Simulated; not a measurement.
# Dielectric function of ZrO₂

ZrO₂ (space group Fm3̄m, No. 225), a = 5.070 Å. The run used PBE, from independent transitions between the bands, on a mesh of 12 × 12 × 12 k-points, with Gaussian lines of 0.17 eV full width.

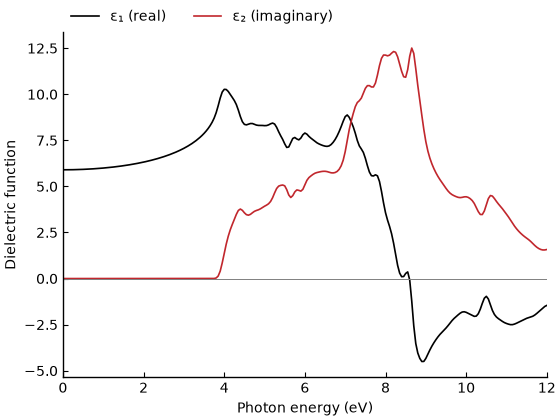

The curve of ε₁ starts from ε∞ = 5.90, which gives a refractive index of 2.43 for light well below the gap. ε₂ is largest at 8.7 eV (12.5) and almost as large at 8.2 eV, with a further clear peak at 10.6 eV. ε₁ turns negative at 8.6 eV. The smallest vertical gap on the mesh is 3.84 eV.

Weak waves in the curves can still stem from the k-mesh. The attraction between electron and hole is left out; it would move strength to lower energies. Local fields are left out too. The smallest gap of all, 3.39 eV on the mesh, is indirect; the weak absorption that sets in there needs phonons and is missing here. PBE as a rule gives too small gaps, so direct absorption probably starts at a higher energy in the real crystal. As a pure bulk crystal this form is stable only at raised temperature.

Unless a measurement is named, the values are calculated.

Run time: 4.9 s on 4 threads of AMD EPYC 9R14 (Zen 4), shared host (SCF and optical response, PBE, ZrO2, 3 atoms, k-mesh 8×8×8, cutoff 420 eV, dense mesh 12×12×12).
